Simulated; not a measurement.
## Geometry relaxation of Ca3Co2O6 (part 1 of 4)

Ca3Co2O6 (Cc, 22 atoms in the cell), computed with DFT PBE+U, scalar-relativistic, plane waves, PAW, Ueff = 3.3 eV on Co d, spin-polarised.

The structure derives from a Materials Project entry. Figures and captions count atoms from 1; the log counts them from 0 in places.

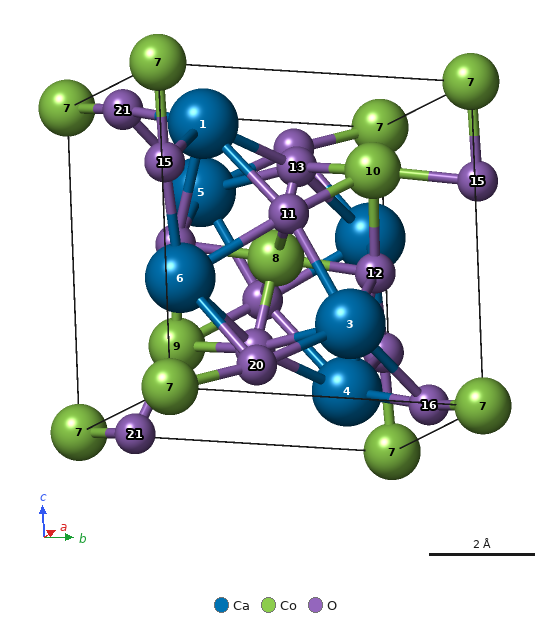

Fig. 1: The input geometry (ball-and-stick view of the cell of the calculation, seen at an oblique angle; atoms are numbered from 1 in the order of the input).

### The input
```yaml
crystal:
  lattice:
    - [4.5592154509, 2.6322642678, 3.5066801711]
    - [-4.5584433899, 2.6311730144, 3.5064950975]
    - [-0.0005590227, -5.2633142846, 3.5064950975]
  atoms:
    - { symbol: Ca, position: [0.6199540284, 0.2493349688, 0.8812244149] }
    - { symbol: Ca, position: [0.2518533856, 0.8797826542, 0.6183948583] }
    - { symbol: Ca, position: [0.8812205619, 0.6194788714, 0.2488124373] }
    - { symbol: Ca, position: [0.3812205619, 0.7488124373, 0.1194788714] }
    - { symbol: Ca, position: [0.1199540284, 0.3812244149, 0.7493349688] }
    - { symbol: Ca, position: [0.7518533856, 0.1183948583, 0.3797826542] }
    - { symbol: Co, position: [-0.0015086301, -0.0006310201, 0.002128652], spin: 0.06 }
    - { symbol: Co, position: [0.4984913699, 0.502128652, 0.4993689799], spin: 0.06 }
    - { symbol: Co, position: [0.2557896008, 0.2470498938, 0.2471315317], spin: 3.13 }
    - { symbol: Co, position: [0.7557896008, 0.7471315317, 0.7470498938], spin: 3.13 }
    - { symbol: O, position: [0.7901744714, 0.4620100332, 0.5919384975] }
    - { symbol: O, position: [0.5854594889, 0.7927768652, 0.4577205304] }
    - { symbol: O, position: [0.46190564, 0.5911721831, 0.790725613] }
    - { symbol: O, position: [0.0410269087, 0.7083027105, 0.9122709917] }
    - { symbol: O, position: [0.9063860818, 0.036542286, 0.7102528122] }
    - { symbol: O, position: [0.7077384627, 0.9127698372, 0.0408103778] }
    - { symbol: O, position: [0.2077384627, 0.5408103778, 0.4127698372] }
    - { symbol: O, position: [0.4063860818, 0.2102528122, 0.536542286] }
    - { symbol: O, position: [0.5410269087, 0.4122709917, 0.2083027105] }
    - { symbol: O, position: [0.96190564, 0.290725613, 0.0911721831] }
    - { symbol: O, position: [0.2901744714, 0.0919384975, 0.9620100332] }
    - { symbol: O, position: [0.0854594889, 0.9577205304, 0.2927768652] }
basis:
  ecutwfc: 420
  ecutrho_ratio: 4
kpoints:
  mp_grid: { grid: [4, 4, 4] }
hamiltonian:
  xc: pbe
  hubbard:
    sites:
      - { species: Co, l: d, u_eff: 3.3, starting_ns: start.occupation_matrices }
    ns_hold: { iters: 6 }
scf:
  occupations: { method: gaussian, width: 0.05 }
  lower_state_search: light
output:
  forces: true
  stress: true
  eigenvalues: true
  populations: true
magnetization:
  spin_polarized: true
relax:
  f_tol: 0.02
  max_steps: 40
  cell: { stress_tol: 0.2, fix: [volume] }
```

Launch command:
```bash
dft run input.yaml --threads 4 --pin off --max-ram 10240MiB --backend cpu --events-out ev --progress --plain --runs-dir out
```

### What the program printed
```
Ca: projections on atomic orbitals take those of the free atom [Ne] 3s2 3p6 4s2, of charge +0.00 (hamiltonian.pseudopotentials.projection_atoms); the dataset's partial waves leave at most 2.9e-7 of an orbital's norm unspanned inside its sphere
Co: projections on atomic orbitals take those of the free atom [Ne] 3s2 3p6 3d7 4s2, of charge +0.00 (hamiltonian.pseudopotentials.projection_atoms); the dataset's partial waves leave at most 1.4e-6 of an orbital's norm unspanned inside its sphere
O: projections on atomic orbitals take those of the free atom [He] 2s2 2p4, of charge +0.00 (hamiltonian.pseudopotentials.projection_atoms); the dataset's partial waves leave at most 1.9e-8 of an orbital's norm unspanned inside its sphere
hamiltonian.hubbard.sites[].starting_ns: atoms 6, 7, 8, 9 take their starting occupation matrices from start.occupation_matrices, whose run converged (SHA-256 )
Engine: dft, x86_64-unknown-linux-gnu
Pseudopotentials: kind: paw
Pseudopotential: Ca, paw, valence charge 10, recommended cutoff 420 eV (normal), Ca.paw
Pseudopotential: Co, paw, valence charge 17, recommended cutoff 420 eV (normal), Co.paw
Pseudopotential: O, paw, valence charge 6, recommended cutoff 420 eV (normal), O.paw
Functional definition: PBE
  parameter kappa = 0.804
  parameter beta = 0.06672455060314922
  exchange = pbe_x(kappa = kappa, mu = beta*pi^2/3)
  correlation = pbe_c(beta = beta)
Crystal: 22 atoms, lattice volume = 252.417 Å³
Basis set: ecut = 420 eV, 4895 PW (Γ), exchange–correlation on 90×90×90 points (8 copies of the dense FFT grid, shifted against one another)
Bands: 126, of which v1, the nominal top of the filled ones, is band 100 counted from 1 (99 counted from 0)
Symmetry: 2 space group operations
Space group: Cc (ITA 9), of the structure as read, at distance tolerance 6.3e-5 Å
Magnetic group: BNS 9.37 (UNI 44), of the structure as read, at distance tolerance 6.3e-5 Å
k-points: 24 of 64 (time reversal used)
Non-local potential: Ca, projectors of the file, l = 0: 3, l = 1: 2, l = 2: 2
Non-local potential: Co, projectors of the file, l = 0: 3, l = 1: 2, l = 2: 3, l = 3: 1
Non-local potential: O, projectors of the file, l = 0: 2, l = 1: 2, l = 2: 1
PAW form: soft (Blöchl's): semilocal exchange-correlation on the pseudo side does not see the compensation charge
PAW one-centre angular grid: Ca, 110 points (default); XC on 64 Gauss nodes
PAW one-centre angular grid: Co, 590 points (default); XC on 64 Gauss nodes
PAW one-centre angular grid: O, 110 points (default); XC on 64 Gauss nodes
Initial density: superposition of atomic densities (chi_scale 0.1, normalization cell, long waves kept (reshape's long-wave potential 0.01 eV rms))
Starting moments: Σ|m| = 6.38 μB on 4 of 22 sites
Initial wavefunctions: pseudopotential atomic-orbital guess
Functional: x = pbe(κ = 0.804, μ = 0.2195149727645171), c = pbe(β = 0.06672455060314922)
SCF iter   1: F=—  HF=-38231.558924 eV  |F-HF|=—  |Δ(HF+E_count)|=         —  Δρ=8.45e-2 (↑7.11e-2 ↓8.45e-2)  dr2=4.57e1  dr2_m=1.27e0  M=8.000 μB ∫|m|=8.001 μB  β_m=0.30  ethr=3.10e-3  ⟨swp⟩=7.2  Hψ=25098  notcnv=0  defer=373
preconditioner: auto → Resta (q_TF=auto, 2.624 Å⁻¹)  ε∞=5.8  [insulator: Δε(μ)=0.523 eV  Ē_g=13.289 eV  σ=0.050 eV  W_gap=1.00  n_scr=80 (ndim 8)  ℏωp=29.2 eV  f_vac=0.000  D(μ)=0.00/eV (n_scr^D=0)  ε∞_Penn≈5.8]
spin=Collinear: Resta preconditioning applied to the charge; magnetization (m = ρ↑ − ρ↓) channel mixes plain (no charge-response kernel on spin).
SCF iter   2: F=—  HF=-38226.411041 eV  |F-HF|=—  |Δ(HF+E_count)|=    5.15e0  Δρ=5.84e-2 (↑4.46e-2 ↓5.84e-2)  dr2=1.61e1  dr2_m=1.14e0  M=8.000 μB ∫|m|=8.010 μB  β_m=1.00  ethr=3.10e-3  ⟨swp⟩=3.0  Hψ=12144  notcnv=0  defer=949
SCF iter   3: F=—  HF=-38224.617100 eV  |F-HF|=—  |Δ(HF+E_count)|=    1.79e0  Δρ=2.43e-2 (↑2.27e-2 ↓2.43e-2)  dr2=4.93e0  dr2_m=4.38e-2  M=8.000 μB ∫|m|=8.066 μB  β_m=0.30  ethr=3.10e-3  ⟨swp⟩=2.6  Hψ=11257  notcnv=0  defer=894
SCF iter   4: F=—  HF=-38223.927895 eV  |F-HF|=—  |Δ(HF+E_count)|=   6.89e-1  Δρ=2.40e-2 (↑9.39e-3 ↓2.40e-2)  dr2=1.39e0  dr2_m=2.79e-1  M=8.000 μB ∫|m|=8.063 μB  β_m=0.30  ethr=2.47e-3  ⟨swp⟩=2.1  Hψ=10806  notcnv=0  defer=864
SCF iter   5: F=—  HF=-38223.922995 eV  |F-HF|=—  |Δ(HF+E_count)|=   4.90e-3  Δρ=6.46e-3 (↑6.19e-3 ↓6.46e-3)  dr2=2.52e-1  dr2_m=2.39e-2  M=8.000 μB ∫|m|=8.085 μB  β_m=0.30  ethr=6.95e-4  ⟨swp⟩=2.4  Hψ=8124  notcnv=0  defer=864
SCF iter   6: F=—  HF=-38223.999053 eV  |F-HF|=—  |Δ(HF+E_count)|=   7.61e-2  Δρ=4.98e-3 (↑4.98e-3 ↓3.37e-3)  dr2=7.47e-2  dr2_m=1.42e-2  M=8.000 μB ∫|m|=8.098 μB  β_m=0.30  ethr=1.26e-4  ⟨swp⟩=2.0  Hψ=9984  notcnv=0  defer=864
SCF iter   7: F=—  HF=-38224.047575 eV  |F-HF|=—  |Δ(HF+E_count)|=   4.85e-2  Δρ=6.17e-3 (↑1.85e-3 ↓6.17e-3)  dr2=9.13e-2  dr2_m=2.19e-2  M=8.000 μB ∫|m|=8.104 μB  β_m=0.30  ethr=3.74e-5  ⟨swp⟩=2.0  Hψ=10224  notcnv=0  defer=864
Mixer restart at iter 7: flushing history
spin-set hold released at iteration 7 (site moments contracting): the magnetisation degrees of freedom join the quasi-Newton model from the next iteration; the mixer history was flushed
SCF iter   8: F=—  HF=-38224.055874 eV  |F-HF|=—  |Δ(HF+E_count)|=         —  Δρ=2.20e-3 (↑2.20e-3 ↓1.10e-3)  dr2=7.79e-3  dr2_m=4.38e-3  M=8.000 μB ∫|m|=8.115 μB  β_m=0.30  ethr=3.74e-5  ⟨swp⟩=2.1  Hψ=9292  notcnv=0  defer=864
SCF iter   9: F=—  HF=-38224.064276 eV  |F-HF|=—  |Δ(HF+E_count)|=   8.40e-3  Δρ=1.63e-3 (↑1.11e-3 ↓1.63e-3)  dr2=4.34e-3  dr2_m=3.52e-3  M=8.000 μB ∫|m|=8.121 μB  β_m=0.46  ethr=3.90e-6  ⟨swp⟩=2.0  Hψ=10313  notcnv=0  defer=864
SCF iter  10: F=—  HF=-38224.071182 eV  |F-HF|=—  |Δ(HF+E_count)|=   6.91e-3  Δρ=1.09e-3 (↑1.09e-3 ↓6.50e-4)  dr2=2.00e-3  dr2_m=1.35e-3  M=8.000 μB ∫|m|=8.129 μB  β_m=0.67  ethr=2.17e-6  ⟨swp⟩=2.0  Hψ=10096  notcnv=0  defer=864
SCF iter  11: F=—  HF=-38224.075539 eV  |F-HF|=—  |Δ(HF+E_count)|=   4.36e-3  Δρ=9.77e-4 (↑3.11e-4 ↓9.77e-4)  dr2=3.05e-3  dr2_m=3.29e-4  M=8.000 μB ∫|m|=8.144 μB  β_m=0.54  ethr=1.00e-6  ⟨swp⟩=2.0  Hψ=10272  notcnv=0  defer=864
SCF iter  12: F=—  HF=-38224.075295 eV  |F-HF|=—  |Δ(HF+E_count)|=   2.44e-4  Δρ=2.61e-4 (↑2.30e-4 ↓2.61e-4)  dr2=2.71e-4  dr2_m=6.02e-5  M=8.000 μB ∫|m|=8.145 μB  β_m=0.69  ethr=1.00e-6  ⟨swp⟩=2.0  Hψ=10080  notcnv=0  defer=864
SCF iter  13: F=—  HF=-38224.075472 eV  |F-HF|=—  |Δ(HF+E_count)|=   1.77e-4  Δρ=1.53e-4 (↑1.44e-4 ↓1.53e-4)  dr2=1.17e-4  dr2_m=1.81e-5  M=8.000 μB ∫|m|=8.148 μB  β_m=0.75  ethr=1.36e-7  ⟨swp⟩=2.0  Hψ=7631  notcnv=0  defer=864
SCF iter  14: F=—  HF=-38224.075502 eV  |F-HF|=—  |Δ(HF+E_count)|=   3.02e-5  Δρ=9.51e-5 (↑4.03e-5 ↓9.51e-5)  dr2=2.98e-5  dr2_m=4.50e-6  M=8.000 μB ∫|m|=8.150 μB  β_m=0.88  ethr=5.83e-8  ⟨swp⟩=2.0  Hψ=7682  notcnv=0  defer=864
SCF iter  15: F=—  HF=-38224.075277 eV  |F-HF|=—  |Δ(HF+E_count)|=   2.25e-4  Δρ=7.99e-5 (↑2.08e-5 ↓7.99e-5)  dr2=1.80e-5  dr2_m=2.42e-6  M=8.000 μB ∫|m|=8.151 μB  β_m=0.94  ethr=1.49e-8  ⟨swp⟩=2.0  Hψ=8730  notcnv=0  defer=864
SCF iter  16: F=—  HF=-38224.075276 eV  |F-HF|=—  |Δ(HF+E_count)|=   6.01e-7  Δρ=3.10e-5 (↑1.37e-5 ↓3.10e-5)  dr2=3.04e-6  dr2_m=3.71e-7  M=8.000 μB ∫|m|=8.151 μB  β_m=0.87  ethr=8.98e-9  ⟨swp⟩=1.8  Hψ=5437  notcnv=0  defer=864
SCF iter  17: F=—  HF=-38224.075276 eV  |F-HF|=—  |Δ(HF+E_count)|=   6.38e-8  Δρ=1.30e-5 (↑1.12e-5 ↓1.30e-5)  dr2=1.05e-6  dr2_m=3.43e-8  M=8.000 μB ∫|m|=8.151 μB  β_m=0.74  ethr=1.52e-9  ⟨swp⟩=2.0  Hψ=7862  notcnv=0  defer=864
SCF iter  18: F=—  HF=-38224.075276 eV  |F-HF|=—  |Δ(HF+E_count)|=   1.90e-8  Δρ=1.66e-5 (↑9.44e-6 ↓1.66e-5)  dr2=1.14e-6  dr2_m=4.84e-8  M=8.000 μB ∫|m|=8.151 μB  β_m=0.59  ethr=5.26e-10  ⟨swp⟩=2.0  Hψ=9600  notcnv=0  defer=864
SCF iter  19: F=—  HF=-38224.075276 eV  |F-HF|=—  |Δ(HF+E_count)|=   1.11e-8  Δρ=9.54e-6 (↑3.25e-6 ↓9.54e-6)  dr2=2.57e-7  dr2_m=3.65e-8  M=8.000 μB ∫|m|=8.151 μB  β_m=0.80  ethr=5.26e-10  ⟨swp⟩=2.0  Hψ=5822  notcnv=0  defer=864
SCF iter  20: F=—  HF=-38224.075276 eV  |F-HF|=—  |Δ(HF+E_count)|=   1.56e-7  Δρ=9.37e-6 (↑4.54e-6 ↓9.37e-6)  dr2=3.02e-7  dr2_m=2.47e-8  M=8.000 μB ∫|m|=8.151 μB  β_m=0.76  ethr=5.00e-11  ⟨swp⟩=13.5  Hψ=31625  notcnv=0
SCF iter  21: F=-38224.075276 eV  HF=-38224.075276 eV  |F-HF|=7.71e-8  |Δ(HF+E_count)|=   1.42e-7  Δρ=5.26e-6 (↑2.76e-6 ↓5.26e-6)  dr2=9.51e-8  dr2_m=9.29e-9  M=8.000 μB ∫|m|=8.151 μB  ethr=5.00e-11  ⟨swp⟩=2.0  Hψ=16813  notcnv=0
SCF 1 converged in 21 iterations: F = -38224.075276 eV  dr2 = 9.51e-8
  greatest PAW one-centre occupation: 1.002 electrons in one spin orbital (limit 2), on the Co atom at site 8 (counted from 0), in its partial waves of l = 1
relax step   1: F+E_penalty+E_count = -38224.07527616 eV  Δ(F+E_penalty+E_count) = +0.000e0 eV  max|allowed force component| = 1.665e-1 eV/Å  Δτ_max = 0.0000 Å  P = -0.344 GPa  Ω = 252.417 Å³  fix = [volume]  reactions: volume -0.344 GPa  (21 SCF iters, dr2 threshold 1.00e-7 eV, accepted)
Initial density: handed on by an earlier stage of this run
Starting moments: Σ|m| = 6.38 μB on 4 of 22 sites; this step starts from the density that it was given
Initial wavefunctions: those handed on with the density
iter 1 solved again at ethr=2.60e-6 eV; its pass at ethr=3.10e-3 eV (dr2=5.20e-3 eV) is discarded
SCF iter   1: F=—  HF=-38224.084830 eV  |F-HF|=—  |Δ(HF+E_count)|=         —  Δρ=9.20e-4 (↑6.83e-4 ↓9.20e-4)  dr2=5.50e-3  dr2_m=1.43e-4  M=8.000 μB ∫|m|=8.150 μB  β_m=0.30  ethr=2.60e-6  ⟨swp⟩=2.1  Hψ=21647  notcnv=0
preconditioner: auto → Resta (q_TF=auto, 2.624 Å⁻¹)  ε∞=5.3  [insulator: Δε(μ)=1.082 eV  Ē_g=14.001 eV  σ=0.050 eV  W_gap=1.00  n_scr=80 (ndim 8)  ℏωp=29.2 eV  f_vac=0.016  D(μ)=0.00/eV (n_scr^D=0)  ε∞_Penn≈5.3]
spin=Collinear: Resta preconditioning applied to the charge; magnetization (m = ρ↑ − ρ↓) channel mixes plain (no charge-response kernel on spin).
SCF iter   2: F=—  HF=-38224.084432 eV  |F-HF|=—  |Δ(HF+E_count)|=   3.98e-4  Δρ=5.14e-4 (↑4.62e-4 ↓5.14e-4)  dr2=1.38e-3  dr2_m=5.85e-5  M=8.000 μB ∫|m|=8.150 μB  β_m=0.30  ethr=2.60e-6  ⟨swp⟩=2.0  Hψ=6807  notcnv=0
SCF iter   3: F=—  HF=-38224.084027 eV  |F-HF|=—  |Δ(HF+E_count)|=   4.05e-4  Δρ=3.13e-4 (↑2.46e-4 ↓3.13e-4)  dr2=6.12e-4  dr2_m=3.63e-5  M=8.000 μB ∫|m|=8.150 μB  β_m=0.39  ethr=6.92e-7  ⟨swp⟩=2.0  Hψ=7389  notcnv=0
SCF iter   4: F=—  HF=-38224.083941 eV  |F-HF|=—  |Δ(HF+E_count)|=   8.65e-5  Δρ=2.43e-4 (↑1.30e-4 ↓2.43e-4)  dr2=2.14e-4  dr2_m=2.40e-5  M=8.000 μB ∫|m|=8.150 μB  β_m=0.36  ethr=3.06e-7  ⟨swp⟩=2.0  Hψ=9793  notcnv=0
SCF iter   5: F=—  HF=-38224.083906 eV  |F-HF|=—  |Δ(HF+E_count)|=   3.49e-5  Δρ=5.91e-5 (↑5.91e-5 ↓5.52e-5)  dr2=2.68e-5  dr2_m=1.03e-6  M=8.000 μB ∫|m|=8.150 μB  β_m=0.39  ethr=1.07e-7  ⟨swp⟩=2.6  Hψ=10261  notcnv=0
SCF iter   6: F=—  HF=-38224.083902 eV  |F-HF|=—  |Δ(HF+E_count)|=   3.92e-6  Δρ=3.00e-5 (↑2.20e-5 ↓3.00e-5)  dr2=4.66e-6  dr2_m=3.76e-7  M=8.000 μB ∫|m|=8.150 μB  β_m=0.51  ethr=1.34e-8  ⟨swp⟩=2.4  Hψ=9851  notcnv=0
SCF iter   7: F=—  HF=-38224.083902 eV  |F-HF|=—  |Δ(HF+E_count)|=   1.23e-7  Δρ=1.07e-5 (↑9.46e-6 ↓1.07e-5)  dr2=6.36e-7  dr2_m=1.83e-8  M=8.000 μB ∫|m|=8.150 μB  β_m=0.51  ethr=8.66e-10  ⟨swp⟩=8.4  Hψ=23784  notcnv=0
Mixer restart at iter 7: flushing history
SCF iter   8: F=—  HF=-38224.083905 eV  |F-HF|=—  |Δ(HF+E_count)|=         —  Δρ=1.19e-5 (↑8.75e-6 ↓1.19e-5)  dr2=5.95e-7  dr2_m=2.90e-8  M=8.000 μB ∫|m|=8.150 μB  β_m=0.51  ethr=3.18e-10  ⟨swp⟩=1.0  Hψ=6048  notcnv=0
SCF iter   9: F=—  HF=-38224.083918 eV  |F-HF|=—  |Δ(HF+E_count)|=   1.29e-5  Δρ=2.25e-5 (↑1.16e-5 ↓2.25e-5)  dr2=6.12e-7  dr2_m=2.61e-7  M=8.000 μB ∫|m|=8.150 μB  β_m=0.76  ethr=2.97e-10  ⟨swp⟩=4.0  Hψ=16466  notcnv=0
SCF iter  10: F=—  HF=-38224.083929 eV  |F-HF|=—  |Δ(HF+E_count)|=   1.12e-5  Δρ=4.14e-5 (↑1.78e-5 ↓4.14e-5)  dr2=5.34e-6  dr2_m=4.84e-7  M=8.000 μB ∫|m|=8.149 μB  β_m=0.81  ethr=2.97e-10  ⟨swp⟩=5.0  Hψ=19329  notcnv=0
SCF iter  11: F=—  HF=-38224.083931 eV  |F-HF|=—  |Δ(HF+E_count)|=   1.90e-6  Δρ=5.38e-5 (↑3.35e-5 ↓5.38e-5)  dr2=1.25e-5  dr2_m=6.13e-7  M=8.000 μB ∫|m|=8.149 μB  β_m=0.65  ethr=2.97e-10  ⟨swp⟩=2.0  Hψ=10849  notcnv=0
SCF iter  12: F=-38224.083929 eV  HF=-38224.083930 eV  |F-HF|=7.37e-7  |Δ(HF+E_count)|=   1.05e-6  Δρ=1.32e-5 (↑8.98e-6 ↓1.32e-5)  dr2=8.67e-7  dr2_m=4.39e-8  M=8.000 μB ∫|m|=8.149 μB  ethr=2.97e-10  ⟨swp⟩=2.0  Hψ=18883  notcnv=0
SCF 2 converged in 12 iterations: F = -38224.083929 eV  dr2 = 8.67e-7
[... from here on the iterations of each SCF are left out, up to the last one ...]
relax step   2: F+E_penalty+E_count = -38224.08392934 eV  Δ(F+E_penalty+E_count) = -8.653e-3 eV  max|allowed force component| = 6.347e-2 eV/Å  Δτ_max = 0.0079 Å  P = -0.048 GPa  Ω = 252.417 Å³  energy of the carried Pulay correction = +3.588e-14 eV  fix = [volume]  reactions: volume -0.048 GPa  (12 SCF iters, dr2 threshold 1.73e-6 eV, accepted)
[... from here on the SCF iterations and repeated set-up lines of each step are left out, up to the last step ...]
SCF 3 converged in 12 iterations: F = -38224.085136 eV  dr2 = 1.46e-7
relax step   3: F+E_penalty+E_count = -38224.08513621 eV  Δ(F+E_penalty+E_count) = -1.207e-3 eV  max|allowed force component| = 1.628e-2 eV/Å  Δτ_max = 0.0067 Å  P = +0.123 GPa  Ω = 252.417 Å³  energy of the carried Pulay correction = -1.616e-16 eV  fix = [volume]  reactions: volume +0.123 GPa  (12 SCF iters, dr2 threshold 2.52e-7 eV, accepted)
SCF 4 converged in 26 iterations: F = -38224.085160 eV  dr2 = 1.65e-9
relax step   4: F+E_penalty+E_count = -38224.08516047 eV  Δ(F+E_penalty+E_count) = -2.426e-5 eV  max|allowed force component| = 1.358e-2 eV/Å  Δτ_max = 0.0035 Å  P = +0.134 GPa  Ω = 252.417 Å³  energy of the carried Pulay correction = -1.616e-16 eV  fix = [volume]  reactions: volume +0.134 GPa  (26 SCF iters, accepted)
SCF 5 converged in 26 iterations: F = -38224.085254 eV  dr2 = 1.56e-9
relax step   5: F+E_penalty+E_count = -38224.08525419 eV  Δ(F+E_penalty+E_count) = -9.372e-5 eV  max|allowed force component| = 7.774e-3 eV/Å  Δτ_max = 0.0017 Å  P = +0.121 GPa  Ω = 252.417 Å³  energy of the carried Pulay correction = -4.848e-16 eV  fix = [volume]  reactions: volume +0.121 GPa  (26 SCF iters, accepted)
SCF 6 converged in 20 iterations: F = -38224.085273 eV  dr2 = 2.15e-9
relax step   6: F+E_penalty+E_count = -38224.08527296 eV  Δ(F+E_penalty+E_count) = -1.878e-5 eV  max|allowed force component| = 6.508e-3 eV/Å  Δτ_max = 0.0005 Å  P = +0.120 GPa  Ω = 252.417 Å³  energy of the carried Pulay correction = -1.616e-16 eV  fix = [volume]  reactions: volume +0.120 GPa  (20 SCF iters, accepted)
SCF 7 converged in 30 iterations: F = -38224.085328 eV  dr2 = 1.76e-10
relax step   7: F+E_penalty+E_count = -38224.08532840 eV  Δ(F+E_penalty+E_count) = -5.543e-5 eV  max|allowed force component| = 1.080e-2 eV/Å  Δτ_max = 0.0020 Å  P = +0.119 GPa  Ω = 252.417 Å³  energy of the carried Pulay correction = -6.464e-16 eV  fix = [volume]  reactions: volume +0.119 GPa  (30 SCF iters, accepted)
Initial wavefunctions: pseudopotential atomic-orbital guess (no wavefunctions were taken with the density)
iter 1 solved again at ethr=4.19e-7 eV; its pass at ethr=3.10e-3 eV (dr2=8.38e-4 eV) is discarded
```

Time and hardware: the PBE+U fixed-volume relaxation behind this (22 atoms in its input) took 17 min of wall time on 4 threads of Intel Xeon Platinum 8259CL (Skylake/Cascade Lake), with a peak memory of 2.1 GiB. The host was shared, and the program was a development build.
